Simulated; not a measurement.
## MgF2 (P4_2/mnm): Nb_Mg, q = +2

Aim: the structure, spin and electronic states of Nb_Mg in MgF2 (P4_2/mnm) with charge +2. The model is a cell of 72 host atoms with 1 Mg taken out and 1 Nb put in.

Method: plane-wave PAW DFT, PBEsol; relaxation and single points of a defect supercell at fixed charge in a uniform background.

### Step 1. The structure

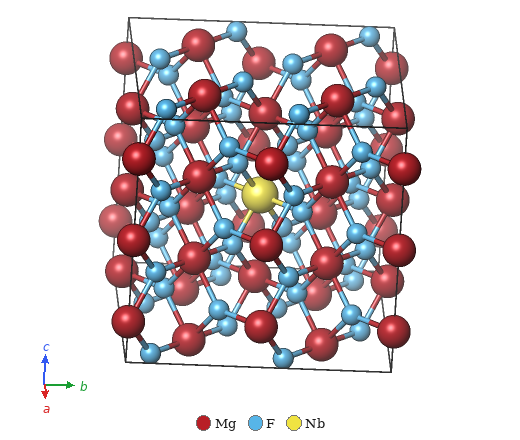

Start, viewed slightly off an axis; magnesium red, fluorine blue, niobium yellow. Some periodic images of atoms are drawn too.

The cell holds 72 atoms: 23 Mg, 48 F and 1 Nb. Cell: a = 9.279 Å, b = 9.279 Å, c = 9.191 Å, α = 90.0°, β = 90.0°, γ = 90.0°. It derives from MgF2 (space group P4_2/mnm). Nearest the centre at fractional (0.500, 0.500, 0.667): Nb68 at 0.00 Å, F15 at 1.99 Å, F71 at 1.99 Å, F28 at 2.00 Å, F54 at 2.00 Å, F34 at 2.00 Å, F48 at 2.00 Å, Mg62 at 3.06 Å. The cell carries charge +2.

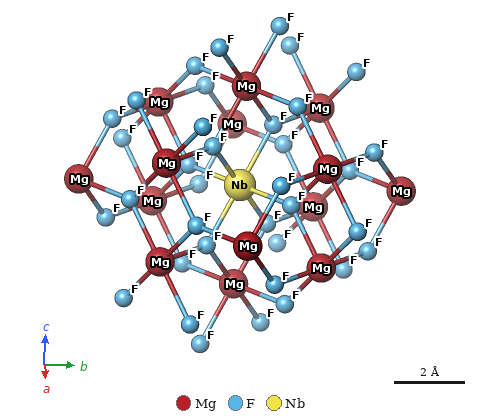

The atoms within 5 Å of the centre.

Screening for the image-charge correction: ε∞ = (2.03, 2.03, 2.06), ε0 = (5.73, 5.73, 4.84), from a response run on this crystal (DFPT, PBEsol) at that run's own cell.

The cell's shortest repeat is 9.2 Å.

The total moment is held at 1 μB.

### Step 2. Geometry, PBEsol

Random displacements of about 0.05 Å break the site symmetry at the start, so that the relaxation can reach a distorted minimum if there is one. Forces are taken at one point at (¼, ¼, ¼). The cell holds 2 electrons fewer than the neutral one, with a uniform background that keeps it neutral on the whole. The electron count is odd, so at least one spin is unpaired; this run locks the moment at 1 μB.

qp2_M1.relax/input.yaml reads:

```yaml
crystal:
  lattice:
    - [9.27873723, 0.0, 0.0]
    - [0.0, 9.27873723, 0.0]
    - [0.0, 0.0, 9.19092355]
  atoms:
    - { symbol: Mg, position: [0.25, 0.25, 0.16666667] }
    - { symbol: Mg, position: [0.0, 0.0, 0.0] }
    - { symbol: F, position: [0.34826869, 0.34826869, 0.0] }
    - { symbol: F, position: [0.40173131, 0.09826869, 0.16666667] }
    - { symbol: F, position: [0.15173131, 0.15173131, 0.0] }
    - { symbol: F, position: [0.09826869, 0.40173131, 0.16666667] }
    - { symbol: Mg, position: [0.25, 0.25, 0.5] }
    - { symbol: Mg, position: [0.0, 0.0, 0.33333333] }
    - { symbol: F, position: [0.34826869, 0.34826869, 0.33333333] }
    - { symbol: F, position: [0.40173131, 0.09826869, 0.5] }
    - { symbol: F, position: [0.15173131, 0.15173131, 0.33333333] }
    - { symbol: F, position: [0.09826869, 0.40173131, 0.5] }
    - { symbol: Mg, position: [0.25, 0.25, 0.83333333] }
    - { symbol: Mg, position: [0.0, 0.0, 0.66666667] }
    - { symbol: F, position: [0.34826869, 0.34826869, 0.66666667] }
    - { symbol: F, position: [0.40173131, 0.09826869, 0.83333333] }
    - { symbol: F, position: [0.15173131, 0.15173131, 0.66666667] }
    - { symbol: F, position: [0.09826869, 0.40173131, 0.83333333] }
    - { symbol: Mg, position: [0.25, 0.75, 0.16666667] }
    - { symbol: Mg, position: [0.0, 0.5, 0.0] }
    - { symbol: F, position: [0.34826869, 0.84826869, 0.0] }
    - { symbol: F, position: [0.40173131, 0.59826869, 0.16666667] }
    - { symbol: F, position: [0.15173131, 0.65173131, 0.0] }
    - { symbol: F, position: [0.09826869, 0.90173131, 0.16666667] }
    - { symbol: Mg, position: [0.25, 0.75, 0.5] }
    - { symbol: Mg, position: [0.0, 0.5, 0.33333333] }
    - { symbol: F, position: [0.34826869, 0.84826869, 0.33333333] }
    - { symbol: F, position: [0.40173131, 0.59826869, 0.5] }
    - { symbol: F, position: [0.15173131, 0.65173131, 0.33333333] }
    - { symbol: F, position: [0.09826869, 0.90173131, 0.5] }
    - { symbol: Mg, position: [0.25, 0.75, 0.83333333] }
    - { symbol: Mg, position: [0.0, 0.5, 0.66666667] }
    - { symbol: F, position: [0.34826869, 0.84826869, 0.66666667] }
    - { symbol: F, position: [0.40173131, 0.59826869, 0.83333333] }
    - { symbol: F, position: [0.15173131, 0.65173131, 0.66666667] }
    - { symbol: F, position: [0.09826869, 0.90173131, 0.83333333] }
    - { symbol: Mg, position: [0.75, 0.25, 0.16666667] }
    - { symbol: Mg, position: [0.5, 0.0, 0.0] }
    - { symbol: F, position: [0.84826869, 0.34826869, 0.0] }
    - { symbol: F, position: [0.90173131, 0.09826869, 0.16666667] }
    - { symbol: F, position: [0.65173131, 0.15173131, 0.0] }
    - { symbol: F, position: [0.59826869, 0.40173131, 0.16666667] }
    - { symbol: Mg, position: [0.75, 0.25, 0.5] }
    - { symbol: Mg, position: [0.5, 0.0, 0.33333333] }
    - { symbol: F, position: [0.84826869, 0.34826869, 0.33333333] }
    - { symbol: F, position: [0.90173131, 0.09826869, 0.5] }
    - { symbol: F, position: [0.65173131, 0.15173131, 0.33333333] }
    - { symbol: F, position: [0.59826869, 0.40173131, 0.5] }
    - { symbol: Mg, position: [0.75, 0.25, 0.83333333] }
    - { symbol: Mg, position: [0.5, 0.0, 0.66666667] }
    - { symbol: F, position: [0.84826869, 0.34826869, 0.66666667] }
    - { symbol: F, position: [0.90173131, 0.09826869, 0.83333333] }
    - { symbol: F, position: [0.65173131, 0.15173131, 0.66666667] }
    - { symbol: F, position: [0.59826869, 0.40173131, 0.83333333] }
    - { symbol: Mg, position: [0.75, 0.75, 0.16666667] }
    - { symbol: Mg, position: [0.5, 0.5, 0.0] }
    - { symbol: F, position: [0.84826869, 0.84826869, 0.0] }
    - { symbol: F, position: [0.90173131, 0.59826869, 0.16666667] }
    - { symbol: F, position: [0.65173131, 0.65173131, 0.0] }
    - { symbol: F, position: [0.59826869, 0.90173131, 0.16666667] }
    - { symbol: Mg, position: [0.75, 0.75, 0.5] }
    - { symbol: Mg, position: [0.5, 0.5, 0.33333333] }
    - { symbol: F, position: [0.84826869, 0.84826869, 0.33333333] }
    - { symbol: F, position: [0.90173131, 0.59826869, 0.5] }
    - { symbol: F, position: [0.65173131, 0.65173131, 0.33333333] }
    - { symbol: F, position: [0.59826869, 0.90173131, 0.5] }
    - { symbol: Mg, position: [0.75, 0.75, 0.83333333] }
    - { symbol: Nb, position: [0.5, 0.5, 0.66666667], spin: 1.0 }
    - { symbol: F, position: [0.84826869, 0.84826869, 0.66666667] }
    - { symbol: F, position: [0.90173131, 0.59826869, 0.83333333] }
    - { symbol: F, position: [0.65173131, 0.65173131, 0.66666667] }
    - { symbol: F, position: [0.59826869, 0.90173131, 0.83333333] }
  host:
    repeats: [2, 2, 3]
    atoms:
      - { symbol: Mg, position: [0.5, 0.5, 0.5] }
      - { symbol: Mg, position: [0.0, 0.0, 0.0] }
      - { symbol: F, position: [0.69653738, 0.69653738, 0.0] }
      - { symbol: F, position: [0.80346262, 0.19653738, 0.5] }
      - { symbol: F, position: [0.30346262, 0.30346262, 0.0] }
      - { symbol: F, position: [0.19653738, 0.80346262, 0.5] }
total_charge: 2
basis:
  ecutwfc: 420
  xc_grid: 2
hamiltonian:
  xc: pbesol
  pseudopotentials: { kind: paw, paw: { folder: soft_1 }, xc_functional: pbe }
kpoints:
  mp_grid: { grid: [1, 1, 1], shift: [0.25, 0.25, 0.25] }
magnetization:
  spin_polarized: true
  initial_magnetization: 1
  spin_locking: { lock_magnetization: hard }
scf:
  occupations: { method: fixed }
  max_iter: 100
output:
  forces: true
  charged_corrections:
    epsilon: [2.03, 2.03, 2.06]
    static_epsilon: [5.73, 5.73, 4.84]
    defect_position: [0.5, 0.5, 0.666667]
relax:
  f_tol: 0.02
  max_steps: 80
  random_displacement: { amplitude: 0.05, seed: 8302 }
checkpoint:
  write: "../qp2_M1.relax.run"
  compress: false
  write_wavefunctions: true
  write_every: 100000
```

On the command line:

```
> dft run input.yaml --threads 4 --pin off --max-ram 15073MiB --backend cpu --events-out ev --progress --plain --runs-dir out
```

Numbers of over 12 decimals in the logs are rounded to 6 here.

The program printed:

```text
[... repeated set-up lines and file paths are left out, and long positions are rounded to six places ...]
Engine: dft, x86_64-unknown-linux-gnu
Pseudopotentials: kind: paw
Pseudopotential: Mg, paw, valence charge 10, recommended cutoff 420 eV (normal), soft_1/Mg.paw
Pseudopotential: F, paw, valence charge 7, recommended cutoff 420 eV (normal), soft_1/F.paw
Pseudopotential: Nb, paw, valence charge 13, recommended cutoff 420 eV (normal), soft_1/Nb.paw
Functional definition: PBEsol
  exchange = pbesol_x
  correlation = pbesol_c
Crystal: 72 atoms, lattice volume = 791.292 Å³
Basis set: ecut = 420 eV, 15483 PW (Γ), exchange–correlation on 128×128×128 points (8 copies of the dense FFT grid, shifted against one another)
Bands: 361, of which v1, the nominal top of the filled ones, is band 289 counted from 1 (288 counted from 0)
Symmetry: 1 space group operations
k-points: 1
Non-local potential: Mg, projectors of the file, l = 0: 3, l = 1: 2, l = 2: 1
Non-local potential: F, projectors of the file, l = 0: 2, l = 1: 2, l = 2: 1
Non-local potential: Nb, projectors of the file, l = 0: 3, l = 1: 2, l = 2: 2, l = 3: 1
PAW form: soft (Blöchl's): semilocal exchange-correlation on the pseudo side does not see the compensation charge
PAW frozen core: Mg, regenerated for the run's functional, and the local potential with it (the file was generated under x = pbe(κ = 0.804, μ = 0.219515), c = pbe(β = 0.066725))
PAW frozen core: F, regenerated for the run's functional, and the local potential with it (the file was generated under x = pbe(κ = 0.804, μ = 0.219515), c = pbe(β = 0.066725))
PAW frozen core: Nb, regenerated for the run's functional, and the local potential with it (the file was generated under x = pbe(κ = 0.804, μ = 0.219515), c = pbe(β = 0.066725))
PAW one-centre angular grid: Mg, 110 points (default); XC on 64 Gauss nodes
PAW one-centre angular grid: F, 110 points (default); XC on 64 Gauss nodes
PAW one-centre angular grid: Nb, 590 points (default); XC on 64 Gauss nodes
Initial density: superposition of atomic densities (chi_scale 0.1, normalization cell, long waves kept (reshape's long-wave potential 0.22 eV rms))
Starting moments: Σ|m| = 1 μB on 1 of 72 sites
Initial wavefunctions: pseudopotential atomic-orbital guess
Functional: x = pbesol(κ = 0.804, μ = 0.123457), c = pbesol(β = 0.046)
SCF iter   1: F=—  HF=-87047.501282 eV  |F-HF|=—  |Δ(HF+E_count)|=         —  Δρ=5.84e-2 (↑5.84e-2 ↓5.84e-2)  dr2=7.42e1  dr2_m=2.34e-1  M=1.000 μB ∫|m|=1.122 μB  β_m=0.30  ethr=3.10e-3  ⟨swp⟩=4.0  Hψ=2144  notcnv=0  defer=140
preconditioner: auto → Resta (q_TF=auto, 2.588 Å⁻¹)  ε∞=3.1  [insulator: Δε(μ)=0.353 eV  Ē_g=18.000 eV  n_scr=250 (ndim 8)  ℏωp=25.9 eV  f_vac=0.003  ε∞_Penn≈3.1]
spin=Collinear: Resta preconditioning applied to the charge; magnetization (m = ρ↑ − ρ↓) channel mixes plain (no charge-response kernel on spin).
SCF iter   2: F=—  HF=-87030.898129 eV  |F-HF|=—  |Δ(HF+E_count)|=    1.66e1  Δρ=3.56e-2 (↑3.56e-2 ↓3.55e-2)  dr2=3.19e1  dr2_m=1.30e-1  M=1.000 μB ∫|m|=1.093 μB  β_m=0.52  ethr=3.10e-3  ⟨swp⟩=2.0  Hψ=1310  notcnv=0  defer=136
SCF iter   3: F=—  HF=-87021.645482 eV  |F-HF|=—  |Δ(HF+E_count)|=    9.25e0  Δρ=1.04e-2 (↑1.04e-2 ↓1.04e-2)  dr2=4.09e0  dr2_m=1.01e-2  M=1.000 μB ∫|m|=1.097 μB  β_m=0.60  ethr=3.10e-3  ⟨swp⟩=2.0  Hψ=1182  notcnv=0  defer=140
SCF iter   4: F=—  HF=-87020.613619 eV  |F-HF|=—  |Δ(HF+E_count)|=    1.03e0  Δρ=3.72e-3 (↑3.72e-3 ↓3.63e-3)  dr2=3.95e-1  dr2_m=1.88e-4  M=1.000 μB ∫|m|=1.091 μB  β_m=0.65  ethr=7.08e-4  ⟨swp⟩=3.0  Hψ=1120  notcnv=0  defer=141
SCF iter   5: F=—  HF=-87020.570911 eV  |F-HF|=—  |Δ(HF+E_count)|=   4.27e-2  Δρ=1.62e-3 (↑1.62e-3 ↓1.60e-3)  dr2=6.69e-2  dr2_m=1.20e-4  M=1.000 μB ∫|m|=1.094 μB  β_m=0.64  ethr=6.85e-5  ⟨swp⟩=3.0  Hψ=1325  notcnv=0  defer=141
SCF iter   6: F=—  HF=-87020.573631 eV  |F-HF|=—  |Δ(HF+E_count)|=   2.72e-3  Δρ=5.65e-4 (↑5.65e-4 ↓5.62e-4)  dr2=7.11e-3  dr2_m=4.26e-5  M=1.000 μB ∫|m|=1.092 μB  β_m=0.82  ethr=1.16e-5  ⟨swp⟩=3.0  Hψ=981  notcnv=0  defer=141
SCF iter   7: F=—  HF=-87020.582239 eV  |F-HF|=—  |Δ(HF+E_count)|=   8.61e-3  Δρ=1.42e-4 (↑1.42e-4 ↓1.35e-4)  dr2=3.98e-4  dr2_m=2.49e-6  M=1.000 μB ∫|m|=1.092 μB  β_m=0.82  ethr=1.23e-6  ⟨swp⟩=2.0  Hψ=983  notcnv=0  defer=141
SCF iter   8: F=—  HF=-87020.582407 eV  |F-HF|=—  |Δ(HF+E_count)|=   1.68e-4  Δρ=8.17e-5 (↑8.17e-5 ↓7.80e-5)  dr2=1.18e-4  dr2_m=9.65e-7  M=1.000 μB ∫|m|=1.092 μB  β_m=0.77  ethr=6.91e-8  ⟨swp⟩=2.0  Hψ=1025  notcnv=0  defer=141
SCF iter   9: F=—  HF=-87020.582432 eV  |F-HF|=—  |Δ(HF+E_count)|=   2.53e-5  Δρ=2.53e-5 (↑2.53e-5 ↓2.19e-5)  dr2=9.75e-6  dr2_m=3.13e-7  M=1.000 μB ∫|m|=1.092 μB  β_m=0.77  ethr=1.73e-9  ⟨swp⟩=3.0  Hψ=2197  notcnv=0
SCF iter  10: F=-87020.582437 eV  HF=-87020.582437 eV  |F-HF|=7.09e-7  |Δ(HF+E_count)|=   4.98e-6  Δρ=1.25e-5 (↑1.25e-5 ↓1.08e-5)  dr2=2.45e-6  dr2_m=7.74e-8  M=1.000 μB ∫|m|=1.092 μB  ethr=1.69e-9  ⟨swp⟩=3.5  Hψ=1852  notcnv=0
SCF 1 converged in 10 iterations: F = -87020.582437 eV  dr2 = 2.45e-6
  greatest PAW one-centre occupation: 1.000 electrons in one spin orbital (limit 2), on the Mg atom at site 30 (counted from 0), in its partial waves of l = 0
relax step   1: F+E_penalty+E_count = -87020.58243658 eV  Δ(F+E_penalty+E_count) = +0.000e0 eV  max|allowed force component| = 3.349e0 eV/Å  Δτ_max = 0.0000 Å  (10 SCF iters, dr2 threshold 1.00e-5 eV, accepted)
[... the SCF cycles and remarks between the steps are left out from here to the last step ...]
relax step   2: F+E_penalty+E_count = -87022.10694447 eV  Δ(F+E_penalty+E_count) = -1.525e0 eV  max|allowed force component| = 1.929e0 eV/Å  Δτ_max = 0.0869 Å  (7 SCF iters, dr2 threshold 1.00e-4 eV, accepted)
relax step   3: F+E_penalty+E_count = -87022.87722219 eV  Δ(F+E_penalty+E_count) = -7.703e-1 eV  max|allowed force component| = 1.413e0 eV/Å  Δτ_max = 0.1701 Å  (7 SCF iters, dr2 threshold 1.00e-4 eV, accepted)
relax step   4: F+E_penalty+E_count = -87023.02077845 eV  Δ(F+E_penalty+E_count) = -1.436e-1 eV  max|allowed force component| = 7.859e-2 eV/Å  Δτ_max = 0.0853 Å  (5 SCF iters, dr2 threshold 1.00e-4 eV, accepted)
SCF iter   1: F=—  HF=-87023.025608 eV  |F-HF|=—  |Δ(HF+E_count)|=         —  Δρ=7.63e-4 (↑7.63e-4 ↓7.60e-4)  dr2=8.65e-3  dr2_m=2.09e-5  M=1.000 μB ∫|m|=1.089 μB  β_m=0.30  ethr=2.39e-5  ⟨swp⟩=5.0  Hψ=1511  notcnv=0  defer=141
SCF iter   2: F=—  HF=-87023.024633 eV  |F-HF|=—  |Δ(HF+E_count)|=   9.75e-4  Δρ=5.42e-4 (↑5.42e-4 ↓5.40e-4)  dr2=4.41e-3  dr2_m=1.05e-5  M=1.000 μB ∫|m|=1.088 μB  β_m=0.65  ethr=1.50e-6  ⟨swp⟩=1.0  Hψ=772  notcnv=0  defer=141
SCF iter   3: F=—  HF=-87023.023838 eV  |F-HF|=—  |Δ(HF+E_count)|=   7.95e-4  Δρ=6.41e-5 (↑6.41e-5 ↓6.39e-5)  dr2=7.45e-5  dr2_m=6.84e-8  M=1.000 μB ∫|m|=1.089 μB  β_m=0.62  ethr=7.63e-7  ⟨swp⟩=2.0  Hψ=1079  notcnv=0  defer=141
SCF iter   4: F=—  HF=-87023.025704 eV  |F-HF|=—  |Δ(HF+E_count)|=   1.87e-3  Δρ=2.46e-5 (↑2.46e-5 ↓2.43e-5)  dr2=9.58e-6  dr2_m=1.19e-8  M=1.000 μB ∫|m|=1.088 μB  β_m=0.70  ethr=1.29e-8  ⟨swp⟩=2.0  Hψ=1106  notcnv=0  defer=131
SCF iter   5: F=—  HF=-87023.025707 eV  |F-HF|=—  |Δ(HF+E_count)|=   3.70e-6  Δρ=9.14e-6 (↑9.14e-6 ↓9.12e-6)  dr2=1.49e-6  dr2_m=1.83e-9  M=1.000 μB ∫|m|=1.088 μB  β_m=0.71  ethr=1.66e-9  ⟨swp⟩=2.0  Hψ=1035  notcnv=0  defer=131
SCF iter   6: F=—  HF=-87023.025708 eV  |F-HF|=—  |Δ(HF+E_count)|=   2.96e-7  Δρ=3.06e-6 (↑3.06e-6 ↓3.04e-6)  dr2=2.26e-7  dr2_m=1.71e-10  M=1.000 μB ∫|m|=1.088 μB  β_m=0.65  ethr=2.58e-10  ⟨swp⟩=2.0  Hψ=1120  notcnv=0  defer=131
SCF iter   7: F=-87023.025708 eV  HF=-87023.025708 eV  |F-HF|=1.08e-8  |Δ(HF+E_count)|=   1.51e-8  Δρ=7.89e-7 (↑7.89e-7 ↓7.81e-7)  dr2=2.02e-8  dr2_m=2.99e-11  M=1.000 μB ∫|m|=1.088 μB  ethr=1.73e-11  ⟨swp⟩=3.0  Hψ=1884  notcnv=0
SCF 5 converged in 7 iterations: F = -87023.025708 eV  dr2 = 2.02e-8
relax step   5: F+E_penalty+E_count = -87023.02570770 eV  Δ(F+E_penalty+E_count) = -4.929e-3 eV  max|allowed force component| = 1.288e-2 eV/Å  Δτ_max = 0.0109 Å  (7 SCF iters, accepted)
NSCF: frozen V_eff on 1 k-points
the band table was solved once a step of the walk had ended and its energy, with any forces and stress, was formed, with the checks that follow a solve (3000 applications of the Hamiltonian). They found nothing against the state; [...]
SCF converged after 7 iterations
Stability checked in part: among states of this total moment the steps that led to this state did not find it unstable. No probe was made; neither looks for a lower state of another moment (fixed_total_moment; see scf.lower_state_search)
Magnetization: 1.0000 μB (289.0000 up, 288.0000 down)
Absolute magnetization: 1.0917 μB (∫|ρ↑−ρ↓|, with the PAW one-centre terms)
Spin contamination: 0.0020 ħ² per cell (⟨S²⟩ above its minimum at these occupations)
Per-site moments (μB) at R_I (Å): [(-2.0260117752646463e-7, 0.818779), (1.578846319017024e-7, 0.812439), (5.6674450857521123e-5, 0.816195), [... 69 left out ...]
Free energy (F): -87023.025708 eV
Harris-Foulkes:  -87023.025708 eV  (|F-HF|=1.08e-8)
Internal energy: -87023.025708 eV  (E = F + TS)
E sigma→0 (E₀):  -87023.025708 eV
Fermi energy:    5.731762 (↑ 5.731762, ↓ 2.535570) eV
--- Per-component energies (eV) ---
  E_band       = -9662.528819
  E_kinetic    = 11525.648556
  E_local      = -65455.240223  (includes V_loc(G=0)·N_el)
  E_nonlocal   = 8782.059553
  E_hartree    = 22887.866450
  E_xc         = -4427.938533
  E_vxc        = -5706.252767  (∫ρ·V_xc dr)
  E_paw        = -19207.641522  (= ΣΔE_a)
  E_vpaw       = -4584.508773  (= ΣTr[D̂ρ^β])
  E_aug_tail   = 0.029996  (compensation charges beyond the density's cutoff)
  E_ewald      = -41131.389775
  E_core_change = 3.579791  (= ΣΔE_core)
  E_smearing   = -0.000000  (= −TS)
  E_closure    = 0.000000  (closes the sum)
  E_deformation_potential = 26.238812  (in the stress; not in F)
  Σ components = -87023.025708   (vs F -87023.025708, Δ=0.00e0)
--- Forces (eV/Å), atoms counted from 1 ---
  atom   1  Mg    -0.00000332     0.00053490    -0.00089682
  atom   2  Mg     0.00018783    -0.00002874    -0.00633159
  [... 12 atoms left out ...]
  atom  15  F     -0.01242752    -0.01288137     0.00073668
  [... 12 atoms left out ...]
  atom  28  F      0.00226632    -0.00408577     0.00872979
  [... 5 atoms left out ...]
  atom  34  F      0.00383658    -0.00326955    -0.00796800
  atom  35  F      0.00009744     0.00068306    -0.00042462
  [... 12 atoms left out ...]
  atom  48  F     -0.00381659     0.00300164     0.00787251
  [... 5 atoms left out ...]
  atom  54  F     -0.00264535     0.00250531    -0.00823308
  [... 1 atom left out ...]
  atom  56  Mg    -0.00052892     0.00074045    -0.00130016
  [... 5 atoms left out ...]
  atom  62  Mg     0.00078178    -0.00036263     0.00237874
  [... 5 atoms left out ...]
  atom  68  Nb    -0.00020933     0.00110415    -0.00034302
  [... 2 atoms left out ...]
  atom  71  F      0.01245536     0.01199089     0.00123152
  [... 1 atom left out ...]
  max |Σ_I F_I| component: 7.28e-5 eV/Å
--- Charged-cell corrections in eV (Makov–Payne, q = +2.000 e, ε = [5.730, 5.730, 4.840]) ---
  F (periodic)     = -87023.025708  (uncorrected; the corrections below are reported, never added to it)
  E_corr1          = +1.627891  (monopole, q²α_M/2ε̄L, of the cell on which ε is isotropic)
  F Makov-Payne    = -87021.397817  (F + E_corr1; no measured alignment; for a localised charge, not one spread in a band: unchecked)
  no potential alignment in this run, which stands beside a crystal: run the host's input off dft write-host-input, and read the two finished runs by dft place-levels (neither reads a slab, a wire or a sheet, whose cell leaves a vacuum)
--- Band table (eV) ---
  k-point 0 ↑: bands = ["-68.2595", "-68.2568", "-67.9988", "-67.9985", [... 353 left out ...] "18.0100", "18.0202", "18.0259", "18.1215"]
  k-point 0 ↓: bands = ["-68.2586", "-68.2560", "-67.9988", "-67.9985", [... 353 left out ...] "18.0144", "18.0215", "18.0312", "18.1273"]
--- Relaxed structure (5 steps of the walk, 5 accepted, 0 SCFs on fresh bases) ---
  F+E_penalty+E_count = -87023.02570770 eV   max|allowed force component| = 1.288e-2 eV/Å
  atoms:
    - { symbol: Mg, position: [0.251642, 0.250955, 0.166606] }
    - { symbol: Mg, position: [-0.000143, -0.000825, 0.003550] }
    [... 12 atoms left out ...]
    - { symbol: F, position: [0.352815, 0.352156, 0.666544] }
    [... 12 atoms left out ...]
    - { symbol: F, position: [0.403168, 0.596037, 0.498156] }
    [... 5 atoms left out ...]
    - { symbol: F, position: [0.403114, 0.595980, 0.834965] }
    - { symbol: F, position: [0.157787, 0.647518, 0.666594] }
    [... 12 atoms left out ...]
    - { symbol: F, position: [0.596694, 0.402471, 0.498160] }
    [... 5 atoms left out ...]
    - { symbol: F, position: [0.596670, 0.402459, 0.834971] }
    [... 1 atom left out ...]
    - { symbol: Mg, position: [0.499880, 0.499176, 0.010636] }
    [... 5 atoms left out ...]
    - { symbol: Mg, position: [0.499868, 0.499230, 0.322481] }
    [... 5 atoms left out ...]
    - { symbol: Nb, position: [0.499865, 0.499182, 0.666561] }
    [... 2 atoms left out ...]
    - { symbol: F, position: [0.646913, 0.646256, 0.666532] }
    [... 1 atom left out ...]
```

Elapsed: 92 s, on 4 threads of Intel Xeon 6975P-C (Granite Rapids), shared host; peak memory 3.2 GiB; 5.8 min of CPU time.

[end of part 1 of 2]

[Logs are printed without paths, hosts, clocks, repeated set-up lines and the standing remarks that a program may print on its own settings, such as how far it seeks lower states.]

[Hosts, paths, dates, database ids (printed as entryN), source tags and the programs' standing remarks are cut or masked in the printed files.]

[A defect's name tells the site on which it was built; relaxed atoms can leave that site.]

[For some hosts the program warned that the k-mesh of the response run may be too coarse for force constants and the static dielectric constant; such warnings are not shown here.]
